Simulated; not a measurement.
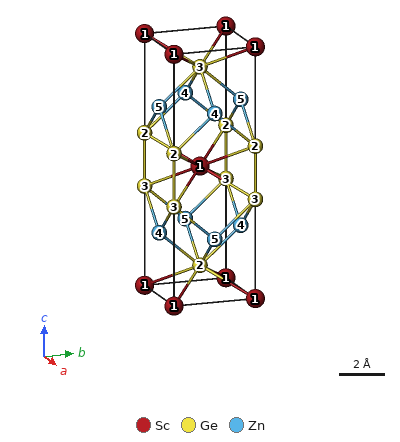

**Figure 1.** The starting structure (ball-and-stick view of the cell 2 times as large as that of the calculation, set on its symmetry axes, seen slightly off an axis; atoms are numbered from 1 in the order of the input). An atom can appear more than once, as a periodic image.

**Geometry relaxation, with input and output: ScZn₂Ge₂ (part 1 of 2)**

ScZn₂Ge₂ (I4/mmm, 5 atoms in the cell), computed with DFT PBE, scalar-relativistic, plane waves, PAW, no spin polarisation.

The structure derives from a Materials Project entry. It belongs to a series of runs on one base structure; here: Eu -> Sc on all its sites, cell and atoms relaxed. Figures and captions count atoms from 1; the log counts them from 0 in places.

Input file:
```yaml
crystal:
  lattice:
    - [-1.9577243579, 1.9577243579, 5.8883516914]
    - [1.9577243579, -1.9577243579, 5.8883516914]
    - [1.9577243579, 1.9577243579, -5.8883516914]
  atoms:
    - { symbol: Sc, position: [0.0, 0.0, 0.0] }
    - { symbol: Ge, position: [0.6058147364, 0.6058147364, 0.0] }
    - { symbol: Ge, position: [0.3941852636, 0.3941852636, 0.0] }
    - { symbol: Zn, position: [0.25, 0.75, 0.5] }
    - { symbol: Zn, position: [0.75, 0.25, 0.5] }
basis:
  ecutwfc: 420
kpoints:
  mp_grid: { grid: [12, 12, 12] }
hamiltonian:
  xc: pbe
scf:
  occupations: { method: gaussian, width: 0.05 }
output:
  forces: true
  stress: true
  eigenvalues: true
relax:
  adjacent_minimum: "off"
  f_tol: 0.01
  max_steps: 50
  cell: { stress_tol: 0.1 }
```

Launched with:
```bash
dft run input.yaml --threads 8 --pin off --max-ram 14336MiB --backend cpu --events-out ev --progress --plain --runs-dir out
```

What the program printed:
```
basis.fft_grid_basis auto: the FFT boxes are laid along the combinations [[1, 0, 1], [0, 1, 1], [0, 0, 1]] of the cell's own vectors, 3.915, 3.915 and 6.507 Å long. The dense box has 27×27×45 points. Along the cell's own vectors, as sized, it would have 45×45×45, 2.78 times as many. Of the 16 symmetry operations that the crystal satisfies within crystal.symmetry.tolerance (time reversal apart; of a slab, those that keep its plane) the dense box along the cell's own vectors carries 16, and the one as laid loses 12 of those. basis.fft_grid_basis: typed keeps the cell's own vectors: state it where this run's energies or levels are differenced outside the engine with another run's, or held beside a run that keeps those vectors.
Engine: dft, x86_64-unknown-linux-gnu
Pseudopotentials: kind: paw
Pseudopotential: Sc, paw, valence charge 11, recommended cutoff 420 eV (normal), Sc.paw
Pseudopotential: Ge, paw, valence charge 14, recommended cutoff 420 eV (normal), Ge.paw
Pseudopotential: Zn, paw, valence charge 12, recommended cutoff 420 eV (normal), Zn.paw
Functional definition: PBE
  parameter kappa = 0.804
  parameter beta = 0.06672455060314922
  exchange = pbe_x(kappa = kappa, mu = beta*pi^2/3)
  correlation = pbe_c(beta = beta)
Crystal: 5 atoms, lattice volume = 90.273 Å³
Basis set: ecut = 420 eV, 1783 PW (Γ), FFT grids on a1+a3, a2+a3, a3, exchange–correlation on 54×54×90 points (8 copies of the dense FFT grid, shifted against one another)
Bands: 38, of which v1, the nominal top of the filled ones, is band 32 counted from 1 (31 counted from 0)
Symmetry: 16 space group operations
Space group: I4/mmm (ITA 139), of the structure as read, at distance tolerance 4.5e-5 Å
k-points: 163 of 1728
Non-local potential: Sc, projectors of the file, l = 0: 3, l = 1: 2, l = 2: 3, l = 3: 1
Non-local potential: Ge, projectors of the file, l = 0: 2, l = 1: 2, l = 2: 3, l = 3: 1
Non-local potential: Zn, projectors of the file, l = 0: 2, l = 1: 2, l = 2: 3, l = 3: 1
PAW form: soft (Blöchl's): semilocal exchange-correlation on the pseudo side does not see the compensation charge
PAW one-centre angular grid: Sc, 590 points (default); XC on 64 Gauss nodes
PAW one-centre angular grid: Ge, 590 points (default); XC on 64 Gauss nodes
PAW one-centre angular grid: Zn, 590 points (default); XC on 64 Gauss nodes
Initial density: superposition of atomic densities (neutral atoms: chi_scale 0, normalization atom), corrected by the library's trained network
Initial wavefunctions: pseudopotential atomic-orbital guess
Functional: x = pbe(κ = 0.804, μ = 0.2195149727645171), c = pbe(β = 0.06672455060314922)
SCF iter   1: F=—  HF=-17364.834434 eV  |F-HF|=—  |Δ(HF+E_count)|=         —  Δρ=2.32e-3  dr2=8.33e-3  ethr=1.77e-3  ⟨swp⟩=6.0  Hψ=26242  notcnv=0
preconditioner: auto → Kerker (q_TF=auto, 2.570 Å⁻¹)  [metal: Δε(μ)=0.005 eV  Ē_g=16.416 eV  σ=0.050 eV  W_gap=0.06  n_scr=32 (ndim 8)  ℏωp=30.5 eV  f_vac=0.000  D(μ)=1.79/eV (n_scr^D=10)]
SCF iter   2: F=—  HF=-17364.833487 eV  |F-HF|=—  |Δ(HF+E_count)|=   9.47e-4  Δρ=1.48e-3  dr2=4.20e-3  ethr=1.32e-5  ⟨swp⟩=1.1  Hψ=7510  notcnv=0
SCF iter   3: F=—  HF=-17364.833128 eV  |F-HF|=—  |Δ(HF+E_count)|=   3.58e-4  Δρ=5.32e-4  dr2=1.73e-4  ethr=6.67e-6  ⟨swp⟩=2.4  Hψ=8310  notcnv=0
SCF iter   4: F=—  HF=-17364.833025 eV  |F-HF|=—  |Δ(HF+E_count)|=   1.04e-4  Δρ=2.36e-4  dr2=4.96e-5  ethr=2.75e-7  ⟨swp⟩=2.0  Hψ=10406  notcnv=0
SCF iter   5: F=—  HF=-17364.833015 eV  |F-HF|=—  |Δ(HF+E_count)|=   9.59e-6  Δρ=8.57e-5  dr2=1.22e-5  ethr=7.87e-8  ⟨swp⟩=2.0  Hψ=8547  notcnv=0
SCF iter   6: F=—  HF=-17364.833013 eV  |F-HF|=—  |Δ(HF+E_count)|=   1.64e-6  Δρ=3.71e-5  dr2=2.68e-6  ethr=1.94e-8  ⟨swp⟩=2.0  Hψ=10422  notcnv=0
SCF iter   7: F=—  HF=-17364.833013 eV  |F-HF|=—  |Δ(HF+E_count)|=   4.69e-7  Δρ=1.57e-5  dr2=3.57e-7  ethr=4.25e-9  ⟨swp⟩=2.0  Hψ=10420  notcnv=0  defer=1
SCF iter   8: F=-17364.833013 eV  HF=-17364.833013 eV  |F-HF|=3.93e-10  |Δ(HF+E_count)|=   2.77e-8  Δρ=3.87e-6  dr2=1.81e-8  ethr=1.59e-10  ⟨swp⟩=7.4  Hψ=22961  notcnv=0
SCF 1 converged in 8 iterations: F = -17364.833013 eV  dr2 = 1.81e-8
  greatest PAW one-centre occupation: 0.998 electrons in one spin orbital (limit 2), on the Ge atom at site 2 (counted from 0), in its partial waves of l = 2
relax step   1: F+E_penalty+E_count = -17364.83301285 eV  Δ(F+E_penalty+E_count) = +0.000e0 eV  max|allowed force component| = 1.258e-2 eV/Å  Δτ_max = 0.0000 Å  P = +0.131 GPa  Ω = 90.273 Å³  (8 SCF iters, dr2 threshold 1.00e-7 eV, accepted)
Crystal: 5 atoms, lattice volume = 90.198 Å³
Initial density: handed on by an earlier stage of this run
Initial wavefunctions: those handed on with the density
iter 1 solved again at ethr=4.39e-7 eV; its pass at ethr=3.10e-3 eV (dr2=2.76e-4 eV) is discarded
SCF iter   1: F=—  HF=-17364.836810 eV  |F-HF|=—  |Δ(HF+E_count)|=         —  Δρ=5.38e-4  dr2=2.68e-4  ethr=4.39e-7  ⟨swp⟩=2.9  Hψ=28605  notcnv=0
preconditioner: auto → Kerker (q_TF=auto, 2.570 Å⁻¹)  [metal: Δε(μ)=0.011 eV  Ē_g=16.394 eV  σ=0.050 eV  W_gap=0.13  n_scr=32 (ndim 8)  ℏωp=30.5 eV  f_vac=0.000  D(μ)=1.84/eV (n_scr^D=10)]
SCF iter   2: F=—  HF=-17364.836777 eV  |F-HF|=—  |Δ(HF+E_count)|=   3.33e-5  Δρ=3.38e-4  dr2=1.25e-4  ethr=4.25e-7  ⟨swp⟩=1.0  Hψ=6195  notcnv=0
SCF iter   3: F=—  HF=-17364.836754 eV  |F-HF|=—  |Δ(HF+E_count)|=   2.33e-5  Δρ=7.72e-5  dr2=6.28e-6  ethr=1.99e-7  ⟨swp⟩=2.1  Hψ=7228  notcnv=0
SCF iter   4: F=—  HF=-17364.836753 eV  |F-HF|=—  |Δ(HF+E_count)|=   6.68e-7  Δρ=6.45e-5  dr2=3.67e-6  ethr=9.97e-9  ⟨swp⟩=2.0  Hψ=8966  notcnv=0
iter 5 did not close the SCF: its close was put off for the readings that it lacked (scf_convergence_deferred on its scf_iter line)
SCF iter   5: F=-17364.836752 eV  HF=-17364.836752 eV  |F-HF|=1.28e-7  |Δ(HF+E_count)|=   1.29e-6  Δρ=1.80e-5  dr2=3.69e-7  ethr=5.82e-9  ⟨swp⟩=2.0  Hψ=8783  notcnv=0
SCF iter   6: F=-17364.836752 eV  HF=-17364.836752 eV  |F-HF|=4.48e-8  |Δ(HF+E_count)|=   4.42e-8  Δρ=6.18e-6  dr2=3.05e-8  ethr=5.86e-10  ⟨swp⟩=2.0  Hψ=22671  notcnv=0
SCF 2 converged in 6 iterations: F = -17364.836752 eV  dr2 = 3.05e-8
relax step   2: F+E_penalty+E_count = -17364.83675169 eV  Δ(F+E_penalty+E_count) = -3.739e-3 eV  max|allowed force component| = 1.746e-2 eV/Å  Δτ_max = 0.0037 Å  P = +0.198 GPa  Ω = 90.198 Å³  energy of the carried Pulay correction = +2.699e-5 eV  (6 SCF iters, dr2 threshold 5.00e-7 eV, accepted)
Crystal: 5 atoms, lattice volume = 90.828 Å³
Basis set: ecut = 420 eV, 1777 PW (Γ), FFT grids on a1+a3, a2+a3, a3, exchange–correlation on 54×54×90 points (8 copies of the dense FFT grid, shifted against one another)
iter 1 solved again at ethr=4.33e-6 eV; its pass at ethr=3.10e-3 eV (dr2=2.73e-3 eV) is discarded
SCF iter   1: F=—  HF=-17364.839163 eV  |F-HF|=—  |Δ(HF+E_count)|=         —  Δρ=1.51e-3  dr2=2.25e-3  ethr=4.33e-6  ⟨swp⟩=2.0  Hψ=30749  notcnv=0
preconditioner: auto → Kerker (q_TF=auto, 2.567 Å⁻¹)  [metal: Δε(μ)=0.003 eV  Ē_g=16.380 eV  σ=0.050 eV  W_gap=0.03  n_scr=32 (ndim 8)  ℏωp=30.4 eV  f_vac=0.000  D(μ)=2.02/eV (n_scr^D=10)]
SCF iter   2: F=—  HF=-17364.838893 eV  |F-HF|=—  |Δ(HF+E_count)|=   2.70e-4  Δρ=8.21e-4  dr2=6.73e-4  ethr=3.57e-6  ⟨swp⟩=2.1  Hψ=7657  notcnv=0
SCF iter   3: F=—  HF=-17364.838834 eV  |F-HF|=—  |Δ(HF+E_count)|=   5.90e-5  Δρ=5.03e-4  dr2=2.03e-4  ethr=1.07e-6  ⟨swp⟩=2.0  Hψ=8516  notcnv=0
SCF iter   4: F=—  HF=-17364.838748 eV  |F-HF|=—  |Δ(HF+E_count)|=   8.62e-5  Δρ=1.31e-4  dr2=1.84e-5  ethr=3.22e-7  ⟨swp⟩=2.0  Hψ=8846  notcnv=0
SCF iter   5: F=—  HF=-17364.838748 eV  |F-HF|=—  |Δ(HF+E_count)|=   6.27e-7  Δρ=3.52e-5  dr2=1.81e-6  ethr=2.93e-8  ⟨swp⟩=2.8  Hψ=10862  notcnv=0
SCF iter   6: F=-17364.838748 eV  HF=-17364.838748 eV  |F-HF|=3.42e-7  |Δ(HF+E_count)|=   1.74e-7  Δρ=1.54e-5  dr2=2.97e-7  ethr=7.94e-10  ⟨swp⟩=5.1  Hψ=25975  notcnv=0
SCF 3 converged in 6 iterations: F = -17364.838748 eV  dr2 = 2.97e-7
relax step   3: F+E_penalty+E_count = -17364.83874765 eV  Δ(F+E_penalty+E_count) = -1.996e-3 eV  max|allowed force component| = 5.557e-2 eV/Å  Δτ_max = 0.0131 Å  P = -0.311 GPa  Ω = 90.828 Å³  energy of the carried Pulay correction = -2.007e-4 eV  (6 SCF iters, dr2 threshold 5.00e-7 eV, accepted)
Crystal: 5 atoms, lattice volume = 90.342 Å³
Basis set: ecut = 420 eV, 1761 PW (Γ), FFT grids on a1+a3, a2+a3, a3, exchange–correlation on 54×54×90 points (8 copies of the dense FFT grid, shifted against one another)
iter 1 solved again at ethr=1.04e-6 eV; its pass at ethr=3.10e-3 eV (dr2=6.53e-4 eV) is discarded
SCF iter   1: F=—  HF=-17364.839507 eV  |F-HF|=—  |Δ(HF+E_count)|=         —  Δρ=6.63e-4  dr2=5.45e-4  ethr=1.04e-6  ⟨swp⟩=2.0  Hψ=25491  notcnv=0
preconditioner: auto → Kerker (q_TF=auto, 2.569 Å⁻¹)  [metal: Δε(μ)=0.004 eV  Ē_g=16.374 eV  σ=0.050 eV  W_gap=0.04  n_scr=32 (ndim 8)  ℏωp=30.5 eV  f_vac=0.000  D(μ)=2.03/eV (n_scr^D=10)]
SCF iter   2: F=—  HF=-17364.839447 eV  |F-HF|=—  |Δ(HF+E_count)|=   5.98e-5  Δρ=2.59e-4  dr2=1.26e-4  ethr=8.65e-7  ⟨swp⟩=2.0  Hψ=7834  notcnv=0
SCF iter   3: F=—  HF=-17364.839420 eV  |F-HF|=—  |Δ(HF+E_count)|=   2.67e-5  Δρ=1.76e-4  dr2=4.68e-5  ethr=2.00e-7  ⟨swp⟩=2.0  Hψ=7955  notcnv=0
SCF iter   4: F=—  HF=-17364.839412 eV  |F-HF|=—  |Δ(HF+E_count)|=   7.74e-6  Δρ=4.68e-5  dr2=2.03e-6  ethr=7.44e-8  ⟨swp⟩=2.0  Hψ=8704  notcnv=0
SCF iter   5: F=—  HF=-17364.839413 eV  |F-HF|=—  |Δ(HF+E_count)|=   5.03e-7  Δρ=1.09e-5  dr2=2.56e-7  ethr=3.22e-9  ⟨swp⟩=2.0  Hψ=8938  notcnv=0
SCF iter   6: F=-17364.839413 eV  HF=-17364.839413 eV  |F-HF|=1.87e-8  |Δ(HF+E_count)|=   2.47e-8  Δρ=5.55e-6  dr2=3.38e-8  ethr=3.86e-10  ⟨swp⟩=4.2  Hψ=22016  notcnv=0
SCF 4 converged in 6 iterations: F = -17364.839413 eV  dr2 = 3.38e-8
relax step   4: F+E_penalty+E_count = -17364.83941270 eV  Δ(F+E_penalty+E_count) = -6.651e-4 eV  max|allowed force component| = 3.363e-2 eV/Å  Δτ_max = 0.0066 Å  P = +0.099 GPa  Ω = 90.342 Å³  energy of the carried Pulay correction = -2.523e-5 eV  (6 SCF iters, dr2 threshold 2.43e-7 eV, accepted)
Crystal: 5 atoms, lattice volume = 90.442 Å³
iter 1 solved again at ethr=5.48e-8 eV; its pass at ethr=3.10e-3 eV (dr2=3.45e-5 eV) is discarded
SCF iter   1: F=—  HF=-17364.839573 eV  |F-HF|=—  |Δ(HF+E_count)|=         —  Δρ=2.17e-4  dr2=3.65e-5  ethr=5.48e-8  ⟨swp⟩=2.6  Hψ=27961  notcnv=0
preconditioner: auto → Kerker (q_TF=auto, 2.569 Å⁻¹)  [metal: Δε(μ)=0.002 eV  Ē_g=16.382 eV  σ=0.050 eV  W_gap=0.02  n_scr=32 (ndim 8)  ℏωp=30.5 eV  f_vac=0.000  D(μ)=1.92/eV (n_scr^D=10)]
SCF iter   2: F=—  HF=-17364.839563 eV  |F-HF|=—  |Δ(HF+E_count)|=   1.06e-5  Δρ=1.13e-4  dr2=1.23e-5  ethr=5.48e-8  ⟨swp⟩=2.0  Hψ=7768  notcnv=0
SCF iter   3: F=—  HF=-17364.839562 eV  |F-HF|=—  |Δ(HF+E_count)|=   1.15e-6  Δρ=7.12e-5  dr2=4.41e-6  ethr=1.96e-8  ⟨swp⟩=2.0  Hψ=8550  notcnv=0
SCF iter   4: F=—  HF=-17364.839560 eV  |F-HF|=—  |Δ(HF+E_count)|=   1.49e-6  Δρ=1.86e-5  dr2=3.79e-7  ethr=7.00e-9  ⟨swp⟩=2.0  Hψ=8848  notcnv=0
iter 5 did not close the SCF: its close was put off for the readings that it lacked (scf_convergence_deferred on its scf_iter line)
SCF iter   5: F=-17364.839560 eV  HF=-17364.839560 eV  |F-HF|=1.23e-8  |Δ(HF+E_count)|=   7.18e-9  Δρ=4.86e-6  dr2=2.73e-8  ethr=6.01e-10  ⟨swp⟩=2.0  Hψ=8192  notcnv=0
SCF iter   6: F=-17364.839560 eV  HF=-17364.839560 eV  |F-HF|=2.92e-9  |Δ(HF+E_count)|=  6.88e-10  Δρ=2.13e-6  dr2=3.76e-9  ethr=4.34e-11  ⟨swp⟩=2.1  Hψ=22030  notcnv=0
SCF 5 converged in 6 iterations: F = -17364.839560 eV  dr2 = 3.76e-9
relax step   5: F+E_penalty+E_count = -17364.83956026 eV  Δ(F+E_penalty+E_count) = -1.476e-4 eV  max|allowed force component| = 1.480e-3 eV/Å  Δτ_max = 0.0017 Å  P = +0.007 GPa  Ω = 90.442 Å³  energy of the carried Pulay correction = -6.126e-5 eV  (6 SCF iters, dr2 threshold 7.07e-8 eV, accepted)
Initial wavefunctions: pseudopotential atomic-orbital guess (no wavefunctions were taken with the density)
iter 1 solved again at ethr=1.00e-7 eV; its pass at ethr=3.10e-3 eV (dr2=6.32e-5 eV) is discarded
SCF iter   1: F=—  HF=-17364.838701 eV  |F-HF|=—  |Δ(HF+E_count)|=         —  Δρ=4.39e-4  dr2=3.74e-6  ethr=1.00e-7  ⟨swp⟩=2.5  Hψ=39177  notcnv=0
preconditioner: auto → Kerker (q_TF=auto, 2.569 Å⁻¹)  [metal: Δε(μ)=0.003 eV  Ē_g=16.381 eV  σ=0.050 eV  W_gap=0.03  n_scr=32 (ndim 8)  ℏωp=30.5 eV  f_vac=0.000  D(μ)=1.93/eV (n_scr^D=10)]
SCF iter   2: F=—  HF=-17364.839379 eV  |F-HF|=—  |Δ(HF+E_count)|=   6.78e-4  Δρ=2.23e-4  dr2=9.52e-7  ethr=5.93e-9  ⟨swp⟩=2.0  Hψ=11097  notcnv=0
SCF iter   3: F=—  HF=-17364.839607 eV  |F-HF|=—  |Δ(HF+E_count)|=   2.28e-4  Δρ=3.34e-6  dr2=2.78e-9  ethr=1.51e-9  ⟨swp⟩=2.0  Hψ=11122  notcnv=0
SCF iter   4: F=—  HF=-17364.839607 eV  |F-HF|=—  |Δ(HF+E_count)|=   3.54e-8  Δρ=1.14e-6  dr2=1.61e-9  ethr=4.42e-12  ⟨swp⟩=2.0  Hψ=11170  notcnv=0
SCF iter   5: F=—  HF=-17364.839607 eV  |F-HF|=—  |Δ(HF+E_count)|=  1.09e-11  Δρ=4.77e-7  dr2=4.16e-10  ethr=2.56e-12  ⟨swp⟩=2.0  Hψ=10627  notcnv=0
SCF iter   6: F=-17364.839607 eV  HF=-17364.839607 eV  |F-HF|=1.09e-11  |Δ(HF+E_count)|=  1.46e-11  Δρ=1.38e-7  dr2=1.63e-11  ethr=1.00e-12  ⟨swp⟩=4.0  Hψ=20866  notcnv=0
SCF 6 converged in 6 iterations: F = -17364.839607 eV  dr2 = 1.63e-11
relax step   6: F+E_penalty+E_count = -17364.83960654 eV  Δ(F+E_penalty+E_count) = -4.629e-5 eV  max|allowed force component| = 1.560e-3 eV/Å  Δτ_max = 0.0000 Å  P = +0.005 GPa  Ω = 90.442 Å³  stress off target by 1.45e-2 GPa  SCF on the basis re-selected at this cell (its energy is not comparable with the rows above)  (6 SCF iters)
```

The PBE cell relaxation behind this (5 atoms in its input) took 44 s (wall time) on 8 threads of Intel Xeon Platinum 8259CL (Skylake/Cascade Lake), with a peak memory of 0.9 GiB. The host was shared, so the time is rough. The program was a development build.
